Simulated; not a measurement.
K₂HgAsBr₆: single-point calculation

The run: single-point calculation of K₂HgAsBr₆ (10 atoms in the cell). Method and program: DFT LDA, scalar-relativistic, plane waves, PAW, no spin polarisation.

The structure derives from a Materials Project entry. Figures and captions count atoms from 1; the log counts them from 0 in places.

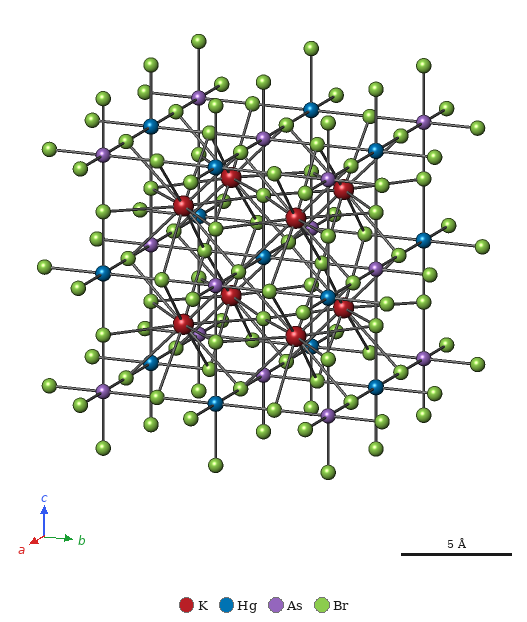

Fig. 1: The input geometry (ball-and-stick view of the cell 4 times as large as that of the calculation, set on its symmetry axes, seen slightly off an axis; bonded neighbours outside the cell are drawn too). An atom can appear more than once, as a periodic image.

Key numbers:

```csv
quantity,value
outcome,converged
space group (tolerance 0.01 Å),Fm-3m (225)
electrons treated,95
free energy,−37460.0867 eV
Fermi energy,3.155 eV
gap on the k-point mesh,none (metallic)
pressure,−2.77 GPa
largest force (length of the vector),0.080 eV/Å
hardware,"2 threads of Arm Neoverse N1, 98 GiB of memory available, shared host"
wall time,59 s (CPU time 1.9 min)
peak memory,0.64 GiB
```

Remarks:

Spin–orbit coupling is left out, which matters for Hg. The cell holds an odd number of electrons but the run has no spin polarisation, so a band is left half filled.

Input file:
```yaml
crystal:
  lattice:
    - [0.0, 5.5998, 5.5998]
    - [5.5998, 0.0, 5.5998]
    - [5.5998, 5.5998, 0.0]
  atoms:
    - { symbol: K, position: [0.75, 0.75, 0.75] }
    - { symbol: K, position: [0.25, 0.25, 0.25] }
    - { symbol: Hg, position: [0.5, 0.5, 0.5] }
    - { symbol: As, position: [0.0, 0.0, 0.0] }
    - { symbol: Br, position: [0.760758, 0.239242, 0.239242] }
    - { symbol: Br, position: [0.239242, 0.239242, 0.760758] }
    - { symbol: Br, position: [0.239242, 0.760758, 0.760758] }
    - { symbol: Br, position: [0.239242, 0.760758, 0.239242] }
    - { symbol: Br, position: [0.760758, 0.239242, 0.760758] }
    - { symbol: Br, position: [0.760758, 0.760758, 0.239242] }
basis:
  ecutwfc: 420
  fft_grid_basis: typed
kpoints:
  mp_grid: { grid: [4, 4, 4] }
hamiltonian:
  xc: lda
  pseudopotentials: { kind: paw }
scf:
  occupations: { method: gaussian, width: 0.05 }
output:
  forces: true
  stress: true
  eigenvalues: true
  bader: true
  write_density: true
  volumetric_format: npy
  elf: true
```

Command:
```bash
dft run input.yaml --threads 2 --pin off --max-ram 4096MiB --backend cpu --events-out ev --progress --plain --runs-dir out
```

The program's output:
```
Engine: dft, aarch64-unknown-linux-gnu
Pseudopotentials: kind: paw
Pseudopotential: K, paw, valence charge 9, recommended cutoff 420 eV (normal), K.paw
Pseudopotential: Hg, paw, valence charge 20, recommended cutoff 420 eV (normal), Hg.paw
Pseudopotential: As, paw, valence charge 15, recommended cutoff 420 eV (normal), As.paw
Pseudopotential: Br, paw, valence charge 7, recommended cutoff 420 eV (normal), Br.paw
Functional definition: SPW92
  exchange = slater_x
  correlation = pw_c
Crystal: 10 atoms, lattice volume = 351.194 Å³
Basis set: ecut = 420 eV, 6855 PW (Γ)
Bands: 58, of which v1, the nominal top of the filled ones, is band 48 counted from 1 (47 counted from 0)
Symmetry: 48 space group operations
Space group: Fm-3m (ITA 225), of the structure as read, at distance tolerance 7.1e-5 Å
k-points: 8 of 64
Non-local potential: K, projectors of the file, l = 0: 3, l = 1: 2, l = 2: 2
Non-local potential: Hg, projectors of the file, l = 0: 3, l = 1: 2, l = 2: 2, l = 3: 1
Non-local potential: As, projectors of the file, l = 0: 2, l = 1: 2, l = 2: 3, l = 3: 1
Non-local potential: Br, projectors of the file, l = 0: 2, l = 1: 2, l = 2: 2
PAW form: soft (Blöchl's): semilocal exchange-correlation on the pseudo side does not see the compensation charge
PAW frozen core: K, regenerated for the run's functional, and the local potential with it (the file was generated under x = pbe(κ = 0.804, μ = 0.2195149727645171), c = pbe(β = 0.06672455060314922))
PAW frozen core: Hg, regenerated for the run's functional, and the local potential with it (the file was generated under x = pbe(κ = 0.804, μ = 0.2195149727645171), c = pbe(β = 0.06672455060314922))
PAW frozen core: As, regenerated for the run's functional, and the local potential with it (the file was generated under x = pbe(κ = 0.804, μ = 0.2195149727645171), c = pbe(β = 0.06672455060314922))
PAW frozen core: Br, regenerated for the run's functional, and the local potential with it (the file was generated under x = pbe(κ = 0.804, μ = 0.2195149727645171), c = pbe(β = 0.06672455060314922))
PAW one-centre angular grid: K, 110 points (default); XC on 64 Gauss nodes
PAW one-centre angular grid: Hg, 590 points (default); XC on 64 Gauss nodes
PAW one-centre angular grid: As, 590 points (default); XC on 64 Gauss nodes
PAW one-centre angular grid: Br, 110 points (default); XC on 64 Gauss nodes
Initial density: superposition of atomic densities (neutral atoms: chi_scale 0, normalization atom), corrected by the library's trained network
Initial wavefunctions: pseudopotential atomic-orbital guess
Functional: x = slater, c = lda
SCF iter   1: F=—  HF=-37460.099765 eV  |F-HF|=—  |Δ(HF+E_count)|=         —  Δρ=4.32e-3  dr2=5.27e-2  ethr=1.77e-3  ⟨swp⟩=10.0  Hψ=2124  notcnv=0  defer=10
preconditioner: auto → LDOS  [metal: Δε(μ)=0.053 eV  Ē_g=11.107 eV  σ=0.050 eV  W_gap=0.47  n_scr=58 (ndim 8)  ℏωp=16.9 eV  f_vac=0.118  D(μ)=8.44/eV (n_scr^D=58)  β→1.0]
SCF iter   2: F=—  HF=-37460.093838 eV  |F-HF|=—  |Δ(HF+E_count)|=   5.93e-3  Δρ=1.81e-3  dr2=2.25e-2  ethr=5.55e-5  ⟨swp⟩=2.1  Hψ=879  notcnv=0  defer=26
SCF iter   3: F=—  HF=-37460.089200 eV  |F-HF|=—  |Δ(HF+E_count)|=   4.64e-3  Δρ=1.12e-3  dr2=6.96e-3  ethr=2.37e-5  ⟨swp⟩=2.0  Hψ=757  notcnv=0  defer=26
SCF iter   4: F=—  HF=-37460.087907 eV  |F-HF|=—  |Δ(HF+E_count)|=   1.29e-3  Δρ=7.22e-4  dr2=3.57e-3  ethr=7.33e-6  ⟨swp⟩=2.0  Hψ=670  notcnv=0  defer=26
SCF iter   5: F=—  HF=-37460.086995 eV  |F-HF|=—  |Δ(HF+E_count)|=   9.12e-4  Δρ=2.52e-4  dr2=4.72e-4  ethr=3.76e-6  ⟨swp⟩=2.0  Hψ=565  notcnv=0  defer=26
SCF iter   6: F=—  HF=-37460.086850 eV  |F-HF|=—  |Δ(HF+E_count)|=   1.45e-4  Δρ=7.41e-5  dr2=2.47e-5  ethr=4.96e-7  ⟨swp⟩=2.0  Hψ=752  notcnv=0  defer=26
SCF iter   7: F=—  HF=-37460.086732 eV  |F-HF|=—  |Δ(HF+E_count)|=   1.18e-4  Δρ=1.59e-5  dr2=9.37e-7  ethr=2.60e-8  ⟨swp⟩=2.0  Hψ=779  notcnv=0  defer=26
SCF iter   8: F=—  HF=-37460.086731 eV  |F-HF|=—  |Δ(HF+E_count)|=   2.31e-7  Δρ=6.02e-6  dr2=3.90e-7  ethr=9.86e-10  ⟨swp⟩=2.0  Hψ=750  notcnv=0  defer=26
SCF iter   9: F=—  HF=-37460.086731 eV  |F-HF|=—  |Δ(HF+E_count)|=   3.55e-8  Δρ=4.51e-6  dr2=2.58e-7  ethr=4.11e-10  ⟨swp⟩=2.0  Hψ=457  notcnv=0  defer=26
SCF iter  10: F=—  HF=-37460.086731 eV  |F-HF|=—  |Δ(HF+E_count)|=   3.36e-8  Δρ=3.29e-6  dr2=1.28e-7  ethr=2.71e-10  ⟨swp⟩=1.0  Hψ=417  notcnv=0  defer=26
SCF iter  11: F=-37460.086731 eV  HF=-37460.086731 eV  |F-HF|=5.89e-9  |Δ(HF+E_count)|=   3.27e-8  Δρ=1.00e-6  dr2=7.02e-9  ethr=1.05e-10  ⟨swp⟩=13.5  Hψ=1982  notcnv=0
SCF 1 converged in 11 iterations: F = -37460.086731 eV  dr2 = 7.02e-9
  greatest PAW one-centre occupation: 1.000 electrons in one spin orbital (limit 2), on the Hg atom at site 2 (counted from 0), in its partial waves of l = 0
```

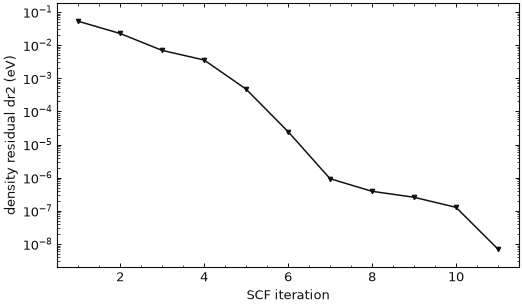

Fig. 2: Convergence of the self-consistent field: density residual dr2 against the SCF iteration. The residual falls at every step.

```
SCF converged after 11 iterations
Free energy (F): -37460.086731 eV
Harris-Foulkes:  -37460.086731 eV  (|F-HF|=5.89e-9)
Internal energy: -37460.076074 eV  (E = F + TS)
E sigma→0 (E₀):  -37460.081403 eV
Entropy (-TS):   -0.010657 eV (-1.066 meV/atom)
Fermi energy:    3.155129 eV
--- Per-component energies (eV) ---
  E_band       = -1302.320601
  E_kinetic    = 2007.391354
  E_local      = -9634.715824  (includes V_loc(G=0)·N_el)
  E_nonlocal   = -123.249029
  E_hartree    = 4046.012908
  E_xc         = -2124.999257
  E_vxc        = -1289.860350  (∫ρ·V_xc dr)
  E_paw        = -25858.161848  (= ΣΔE_a)
  E_vpaw       = -353.910724  (= ΣTr[D̂ρ^β])
  E_aug_tail   = 0.000828  (compensation charges beyond the density's cutoff)
  E_ewald      = -5776.760596
  E_core_change = 4.405390  (= ΣΔE_core)
  E_smearing   = -0.010657  (= −TS)
  E_closure    = 0.000000  (closes the sum)
  Σ components = -37460.086731   (vs F -37460.086731, Δ=0.00e0)
--- Forces (eV/Å), atoms counted from 1 ---
  atom   1  K      0.00000000    -0.00000000    -0.00000000
  atom   2  K     -0.00000000     0.00000000     0.00000000
  atom   3  Hg     0.00000000     0.00000000    -0.00000000
  atom   4  As     0.00000000    -0.00000000    -0.00000000
  atom   5  Br    -0.08041710    -0.00000000     0.00000000
  atom   6  Br    -0.00000000    -0.00000000    -0.08041710
  atom   7  Br     0.08041710     0.00000000     0.00000000
  atom   8  Br    -0.00000000    -0.08041710     0.00000000
  atom   9  Br     0.00000000     0.08041710     0.00000000
  atom  10  Br    -0.00000000     0.00000000     0.08041710
  max |Σ_I F_I| component: 4.28e-17 eV/Å
--- Stress (GPa, compression-positive) ---
       -2.771100      -0.000000       0.000000
        0.000000      -2.771100      -0.000000
        0.000000      -0.000000      -2.771100
  P = ⅓ Tr σ = -2.7711 GPa (-27.711 kbar)
--- Band table (eV; the first three rows and the last of 8) ---
  k-point 0: bands = ["-110.9659", "-59.2741", "-59.2741", "-59.2741", "-33.5856", "-33.5856", "-33.5830", "-33.5830", "-33.5830", "-26.7311", "-26.7309", "-11.9978", "-11.2857", "-11.2857", "-11.2857", "-11.0997", "-11.0997", "-10.3817", "-10.3817", "-10.3817", "-10.3768", "-10.3768", "-10.3768", "-7.4679", "-2.9984", "-2.9984", "-2.7424", "-2.7424", "-2.7424", "-1.6260", "-1.6260", "-1.6260", "-1.1325", "0.1559", "0.1559", "0.1559", "1.2403", "1.2403", "1.2403", "1.3060", "1.3060", "1.3060", "1.4740", "1.4740", "1.8752", "1.8752", "1.8752", "4.5727", "4.5727", "4.5727", "4.8419", "5.8066", "6.9354", "7.9427", "7.9427", "8.6971", "8.6971", "8.6971"]
  k-point 1: bands = ["-110.9659", "-59.2741", "-59.2741", "-59.2741", "-33.5856", "-33.5856", "-33.5830", "-33.5830", "-33.5830", "-26.7311", "-26.7309", "-11.9590", "-11.3538", "-11.2773", "-11.2773", "-11.1124", "-11.1124", "-10.3790", "-10.3790", "-10.3752", "-10.3752", "-10.3743", "-10.3732", "-7.4008", "-3.0859", "-3.0859", "-2.7437", "-2.7391", "-2.7391", "-2.2520", "-1.2833", "-1.2833", "-0.2928", "0.1589", "0.2250", "0.2250", "0.9232", "0.9232", "1.0914", "1.0914", "1.2360", "1.3162", "1.3579", "1.3579", "1.7410", "1.7410", "1.7799", "3.2171", "5.2378", "5.2378", "6.0304", "6.3694", "7.2428", "8.2124", "8.2124", "8.4243", "8.7080", "8.7080"]
  k-point 2: bands = ["-110.9659", "-59.2741", "-59.2741", "-59.2741", "-33.5856", "-33.5856", "-33.5830", "-33.5830", "-33.5830", "-26.7310", "-26.7310", "-11.9107", "-11.4301", "-11.2674", "-11.2674", "-11.1266", "-11.1266", "-10.3751", "-10.3751", "-10.3748", "-10.3748", "-10.3706", "-10.3669", "-7.3322", "-3.1561", "-3.1561", "-2.7555", "-2.7354", "-2.7354", "-2.5564", "-0.7504", "-0.7504", "0.0702", "0.0702", "0.0716", "0.3780", "0.4946", "0.4946", "0.8865", "0.8865", "1.4178", "1.4528", "1.4945", "1.4945", "1.5680", "1.5680", "1.6241", "2.1913", "5.9121", "5.9121", "6.9614", "7.0461", "7.2407", "8.3560", "8.3560", "8.4627", "8.8787", "8.9384"]
  k-point 7: bands = ["-110.9659", "-59.2741", "-59.2741", "-59.2741", "-33.5856", "-33.5856", "-33.5830", "-33.5830", "-33.5830", "-26.7310", "-26.7310", "-11.8991", "-11.3702", "-11.2976", "-11.2976", "-11.1683", "-11.1157", "-10.3755", "-10.3755", "-10.3717", "-10.3717", "-10.3686", "-10.3627", "-7.3321", "-3.1219", "-2.9084", "-2.7385", "-2.7385", "-2.7308", "-2.1117", "-1.4541", "-1.4541", "-0.2696", "0.1892", "0.1892", "0.2803", "0.6620", "0.8069", "0.8069", "1.1548", "1.1548", "1.2001", "1.2791", "1.3107", "1.6047", "1.6047", "2.2575", "3.5764", "5.1108", "5.1108", "6.4095", "7.7832", "7.7832", "8.0519", "8.3034", "9.1237", "9.2317", "9.2317"]
--- Bader charges: 10 sites ---
  site symbol  charge [e]  shift [e]
     0      K      0.8949     0.0000
     1      K      0.8949     0.0000
     2     Hg      0.3701     0.0000
     3     As      0.8445     0.0012
     4     Br     -0.5007     0.0002
     5     Br     -0.5007     0.0002
     6     Br     -0.5007     0.0002
     7     Br     -0.5007     0.0002
     8     Br     -0.5007     0.0002
     9     Br     -0.5007     0.0002
  estimated error of the sums over rays = 2.6e-4 e
```

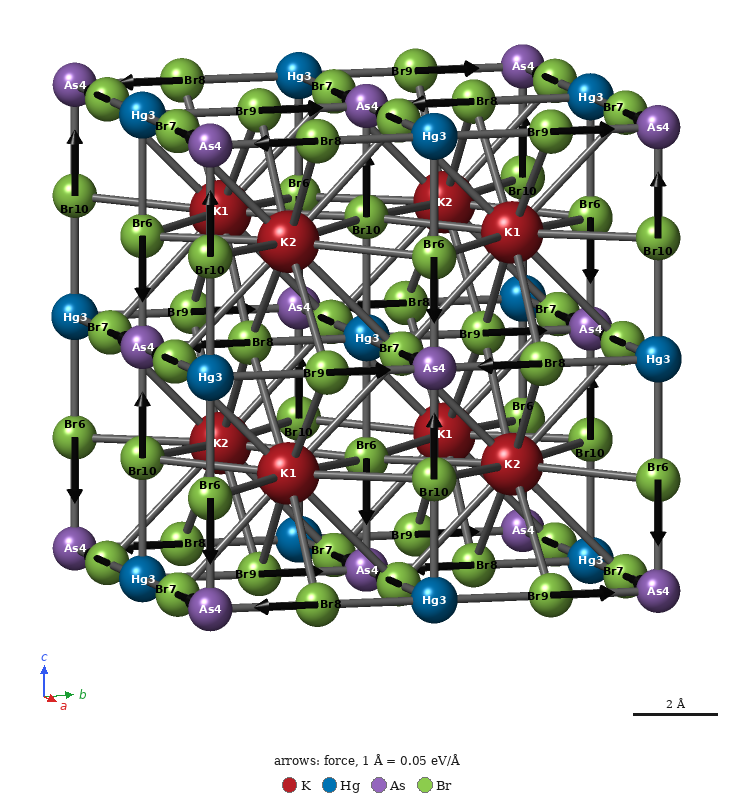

Fig. 3: Forces on the atoms as black arrows (ball-and-stick view of the cell 4 times as large as that of the calculation, set on its symmetry axes, seen slightly off an axis; atoms are numbered from 1 in the order of the input). The largest act on all 6 Br atoms (0.08 eV/Å). The geometry is not a stationary point of this energy.

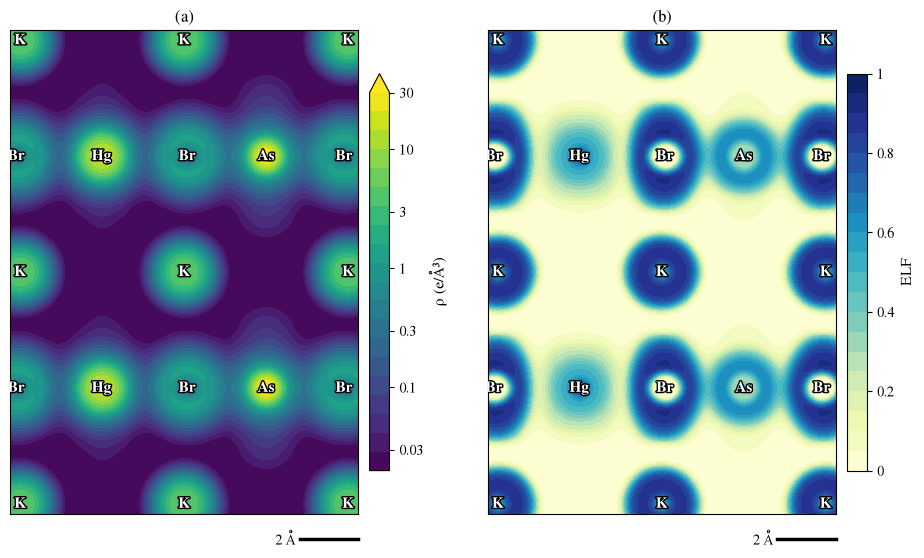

Fig. 4: (a) valence charge density (pseudo); (b) ELF on the (011) plane of the conventional cell. Atoms in the plane: K, Hg, As and Br. As–Br (2.68 Å): ρ is about 0.36 e/Å³ halfway; the ELF peaks at about 0.85 between the atoms. Hg–Br (2.92 Å): ρ at the midpoint is about 0.23 e/Å³; the ELF peaks at about 0.80 in the valence shell of Br, 0.8 Å from its nucleus, and drops to about 0.20 between the two atoms; no shared pair; the contact is polar. K–Br (3.96 Å): ρ at the midpoint is about 0.03 e/Å³, with its minimum of 0.02 e/Å³ about 1.8 Å from K; the ELF is about 0.05 at the midpoint; a polar contact without a shared pair, in a metal. Away from the nuclei the density in this plane falls to 0.006 e/Å³ at its lowest. The strong features right at K and Hg lie inside the PAW spheres (semicore, d or f shells) and say nothing about bonding. In a PAW calculation such maps are meaningful between the atoms, not at the nuclei.

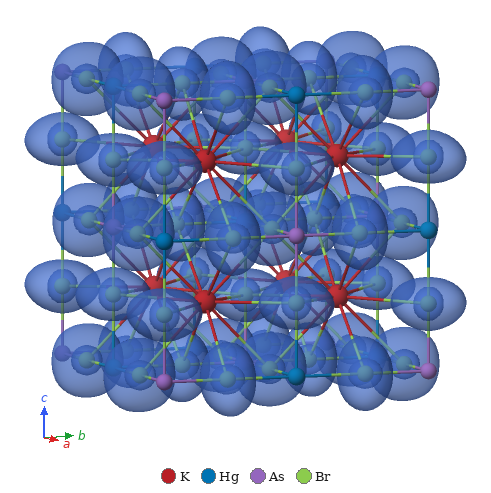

Fig. 5: Isosurface of the electron localisation function at 0.7 (blue), seen slightly off an axis. Core shells and regions of very low density are left out. Sticks mark near contacts. The outline is the cell set on symmetry axes. Profiles from the grid: As–Br (2.68 Å): the ELF peaks at about 0.85 between the atoms. Hg–Br (2.92 Å): the ELF peaks at about 0.80 in the valence shell of Br, 0.8 Å from its nucleus, and drops to about 0.20 between the two atoms (no shared pair; the contact is polar).
